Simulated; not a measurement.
# AlSiH5 (singlet): correlated methods under varied settings at distance Al1–H4 along a hydrogen transfer = 2.226 Å

Aim: run AlSiH5 (singlet) at one geometry under a spread of methods and options, and see what each costs and gives.

Method: the settings change from run to run; program: unnamed code, Gaussian basis.

7 further runs of the same task are left out: 1 for a known fault of the program, 6 that didn't finish.

### 1 The system

The geometry derives from fragments relaxed apart (PBE0/def2-TZVP) and kept rigid, so it is no stationary point. A hydrogen atom is moved between rigid fragments.

7 atoms, charge 0, spin multiplicity 1.

Atoms are counted from 1 here; the program's logs count them from 0.

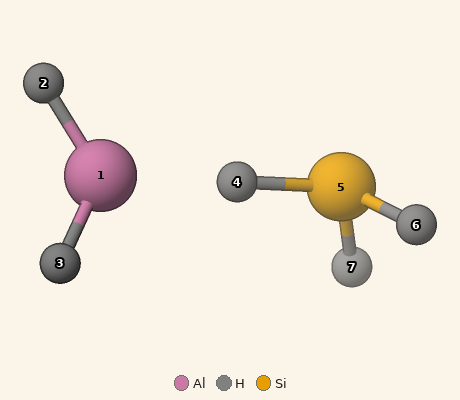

The geometry (aluminium pink, hydrogen grey, silicon amber); atoms are numbered from 1 in the order of the file.

### 2 MRCISD+Q(relaxed)(6,4)/6-31G

in.yaml reads:

```yaml
crystal:
  periodic: [false, false, false]
  atoms:
    - {symbol: Al, position_ang: [-1.995399, 0.029322, 0.000000]}
    - {symbol: H, position_ang: [-2.788322, 1.402706, 0.000000]}
    - {symbol: H, position_ang: [-2.788323, -1.344062, 0.000000]}
    - {symbol: H, position_ang: [0.230601, 0.029322, 0.000000]}
    - {symbol: Si, position_ang: [1.926601, 0.029322, 0.000000]}
    - {symbol: H, position_ang: [2.538781, -0.844962, 1.090012]}
    - {symbol: H, position_ang: [2.538781, -0.844962, -1.090012]}
basis:
  gaussian: {orbitals: 6-31G, fitting: {mean_field: def2-universal-jkfit}, point_charges: [{charge: 0.50, position_ang: [6.077, -0.594, 0.804]}]}
correlation: {method: fic_mrcisd_q_relaxed, electrons: outside_noble_gas, active_space: {window: {electrons: 6, orbitals: 4}}}
```

Run with:

```sh
$ dft run in.yaml --threads 1 --pin off --events-out ev --progress --plain --max-ram 2393MiB
```

Output:

```text
Functional definition: HF
  name "HF"
  cite "Fock, Z. Phys. 61, 126 (1930) doi:10.1007/BF01340294"
  parent pbe
  exchange = exact_x
  correlation = 0
346 factors; integrals over basis functions are off by at most 9.8e-2 eV
mean field evaluation 1: about -14516.4509 eV, gradient 1.3e1 eV
mean field evaluation 2: about -14517.6503 eV, gradient 4.2e0 eV
mean field evaluation 4: about -14517.7779 eV, gradient 3.0e-1 eV
mean field -14517.77954148 eV, -533.5185576450 hartree, gradient 1.1e-6 eV, S^2 0.000000; 0 other end points of the search recorded, 0 dependent functions left out; unrestricted orbitals would lower it
reference -14517.77954148 eV, -533.5185576450 hartree; 16, 16 occupied and 20, 20 virtual orbitals, 346 factors
state -14518.38587419 eV, -533.5408399609 hartree
contracted CI cycle   1: correlation -0.00000000 eV, -0.0000000000 hartree, residual 1.14e1 eV
contracted CI cycle   2: correlation -2.94948408 eV, -0.1083915406 hartree, residual 2.06e0 eV
contracted CI cycle   3: correlation -3.07124289 eV, -0.1128660943 hartree, residual 6.63e-1 eV
contracted CI cycle   4: correlation -3.08299066 eV, -0.1132978170 hartree, residual 2.59e-1 eV
contracted CI cycle   5: correlation -3.08487014 eV, -0.1133668866 hartree, residual 9.34e-2 eV
contracted CI cycle   6: correlation -3.08516292 eV, -0.1133776460 hartree, residual 4.11e-2 eV
contracted CI cycle   7: correlation -3.08521422 eV, -0.1133795315 hartree, residual 1.47e-2 eV
contracted CI cycle   8: correlation -3.08522225 eV, -0.1133798263 hartree, residual 6.60e-3 eV
contracted CI cycle   9: correlation -3.08522396 eV, -0.1133798892 hartree, residual 3.22e-3 eV
contracted CI cycle  10: correlation -3.08522439 eV, -0.1133799051 hartree, residual 1.49e-3 eV
state -14518.38587419 eV, -533.5408399609 hartree; corrected -14521.75097412 eV, -533.6645051026 hartree
Total energy: -14521.75097412 eV, -533.6645051026 hartree
```

Run time: 0.72 s. Hardware: 1 thread of AMD EPYC 9B14, shared host.

From the report: 16 determinants; active occupations 2.00, 2.00, 1.80, 0.20.

### 3 CCSD on RHF/cc-pVDZ

in.yaml, as its differences from that of step 2:

```diff
@@ -11,3 +11,5 @@
 basis:
-  gaussian: {orbitals: 6-31G, fitting: {mean_field: def2-universal-jkfit}, point_charges: [{charge: 0.50, position_ang: [6.077, -0.594, 0.804]}]}
-correlation: {method: fic_mrcisd_q_relaxed, electrons: outside_noble_gas, active_space: {window: {electrons: 6, orbitals: 4}}}
+  gaussian: {orbitals: cc-pVDZ}
+magnetization: {spin_polarized: false}
+hamiltonian: {pseudopotentials: {relativity: none}}
+correlation: {method: ccsd, electrons: outside_noble_gas}
```

Same command.

Output, shortened:

```text
Functional definition: HF
  name "HF"
  cite "Fock, Z. Phys. 61, 126 (1930) doi:10.1007/BF01340294"
  parent pbe
[...]
578 factors; integrals over basis functions are off by at most 1.4e-3 eV
[...]
mean field -14519.97407565 eV, -533.5992052883 hartree, gradient 1.1e-6 eV, S^2 0.000000; 1 other end points of the search recorded, 0 dependent functions left out; unrestricted orbitals would lower it
10 core orbitals not correlated: weight in the atoms' cores, before any rotation towards them, 1.000 or more for the frozen orbitals, at most 0.000 for the correlated occupied ones
reference -14519.97407565 eV, -533.5992052883 hartree; 6, 6 occupied and 45, 45 virtual orbitals, 578 factors
second order -4.99221475 eV of doubles, -0.00000000 eV of singles
cycle   1  -5.92900187 eV  change   -9.4e-1 eV  update   9.8e-2
[...]
cycle  14  -6.40184941 eV  change   -3.8e-6 eV  update   2.2e-6
Total energy: -14526.37592506 eV, -533.8344689148 hartree
```

Wall time 0.84 s (1 thread of AMD EPYC 9B14, shared host).

From the report: correlation -6.4018 eV; T1 0.033; largest double amplitude 0.21.

### 4 BCCD on RHF/STO-3G

in.yaml, as its differences from that of step 3:

```diff
@@ -11,5 +11,5 @@
 basis:
-  gaussian: {orbitals: cc-pVDZ}
+  gaussian: {orbitals: STO-3G}
 magnetization: {spin_polarized: false}
-hamiltonian: {pseudopotentials: {relativity: none}}
-correlation: {method: ccsd, electrons: outside_noble_gas}
+correlation: {method: bccd, electrons: all}
+output: {forces: true}
```

Launched as before.

Output, shortened:

```text
Functional definition: HF
  name "HF"
  cite "Fock, Z. Phys. 61, 126 (1930) doi:10.1007/BF01340294"
  parent pbe
[...]
247 factors; integrals over basis functions are off by at most 8.1e-5 eV
[...]
mean field -14347.93269542 eV, -527.2768011787 hartree, gradient 2.9e-6 eV, S^2 0.000000; 0 other end points of the search recorded, 0 dependent functions left out; unrestricted orbitals would lower it
unrestricted determinant -14348.99361954 eV, -527.3157894208 hartree, S^2 0.8835
reference -14347.93269542 eV, -527.2768011787 hartree; 16, 16 occupied and 7, 7 virtual orbitals, 247 factors
second order -2.79333253 eV of doubles, -0.00000000 eV of singles
cycle   1  -3.50051754 eV  change   -7.1e-1 eV  update   1.2e-1
[...]
cycle  12  -4.16711184 eV  change   -1.3e-6 eV  update   4.3e-6
[...]
Total energy: -14352.09980726 eV, -527.4299397143 hartree
Atom 0 at    -1.995399     0.029322     0.000000 Å, force     0.848080    -0.139075    -0.000000 eV/Å
Atom 1 at    -2.788322     1.402706     0.000000 Å, force     0.598390    -1.249376    -0.000000 eV/Å
Atom 2 at    -2.788323    -1.344062     0.000000 Å, force     0.570046     1.252656    -0.000000 eV/Å
Atom 3 at     0.230601     0.029322     0.000000 Å, force    -0.485755    -0.287491     0.000000 eV/Å
Atom 4 at     1.926601     0.029322     0.000000 Å, force     0.430621    -0.779243    -0.000000 eV/Å
Atom 5 at     2.538781    -0.844962     1.090012 Å, force    -0.980691     0.601264    -0.466985 eV/Å
Atom 6 at     2.538781    -0.844962    -1.090012 Å, force    -0.980691     0.601264     0.466985 eV/Å
Dipole moment:    -0.206142     0.095952     0.000000 e Å
```

Wall time 0.57 s (1 thread of AMD EPYC 9B14, shared host).

From the report: correlation -4.1671 eV; largest double amplitude 0.38.

### 5 MP2 on RHF/def2-mTZVP

in.yaml, as its differences from that of step 4:

```diff
@@ -11,5 +11,5 @@
 basis:
-  gaussian: {orbitals: STO-3G}
+  gaussian: {orbitals: def2-mTZVP}
 magnetization: {spin_polarized: false}
-correlation: {method: bccd, electrons: all}
+correlation: {method: mp2, electrons: outside_noble_gas}
 output: {forces: true}
```

Same command.

Output, shortened:

```text
Functional definition: HF
  name "HF"
  cite "Fock, Z. Phys. 61, 126 (1930) doi:10.1007/BF01340294"
  parent pbe
[...]
558 factors; integrals over basis functions are off by at most 6.3e-4 eV
[...]
mean field -14519.92193715 eV, -533.5972892336 hartree, gradient 1.2e-6 eV, S^2 0.000000; 1 other end points of the search recorded, 0 dependent functions left out; unrestricted orbitals would lower it
10 core orbitals not correlated: weight in the atoms' cores, before any rotation towards them, 1.000 or more for the frozen orbitals, at most 0.000 for the correlated occupied ones
reference -14519.92193715 eV, -533.5972892336 hartree; 6, 6 occupied and 43, 43 virtual orbitals, 558 factors
second order -3.68392031 eV of doubles, -0.00000000 eV of singles
[...]
Total energy: -14523.60585746 eV, -533.7326708079 hartree
Atom 0 at    -1.995399     0.029322     0.000000 Å, force     1.106941    -0.405269     0.000000 eV/Å
Atom 1 at    -2.788322     1.402706     0.000000 Å, force     0.257029     0.071936    -0.000000 eV/Å
Atom 2 at    -2.788323    -1.344062     0.000000 Å, force     0.082988    -0.006765    -0.000000 eV/Å
Atom 3 at     0.230601     0.029322     0.000000 Å, force    -1.131111     0.002672    -0.000000 eV/Å
Atom 4 at     1.926601     0.029322     0.000000 Å, force     0.942559     0.236849    -0.000000 eV/Å
Atom 5 at     2.538781    -0.844962     1.090012 Å, force    -0.629203     0.050289     0.108778 eV/Å
Atom 6 at     2.538781    -0.844962    -1.090012 Å, force    -0.629203     0.050289    -0.108778 eV/Å
Dipole moment:    -0.678678     0.056393     0.000000 e Å
```

Run time: 0.69 s. Hardware: 1 thread of AMD EPYC 9B14, shared host.

### 6 The runs in one table

| level | correlated | functions | energy (eV) | time |
| --- | --- | --- | --- | --- |
| MRCISD+Q(relaxed)(6,4)/6-31G (beside a point charge) | outside noble gas | 36 | -14521.7510 | 0.72 s |
| CCSD on RHF/cc-pVDZ | outside noble gas | 61 | -14526.3759 | 0.84 s |
| BCCD on RHF/STO-3G | all | 23 | -14352.0998 | 0.57 s |
| MP2 on RHF/def2-mTZVP | outside noble gas | 59 | -14523.6059 | 0.69 s |

### 7 Outcome

| quantity | value |
| --- | --- |
| runs | 4 |
| quickest | BCCD on RHF/STO-3G, 0.57 s |
| slowest | CCSD on RHF/cc-pVDZ, 0.84 s |

What this shows: Total energies in different bases, with other cores or another treatment of relativity can't be set against each other. The times lie within a factor of two.
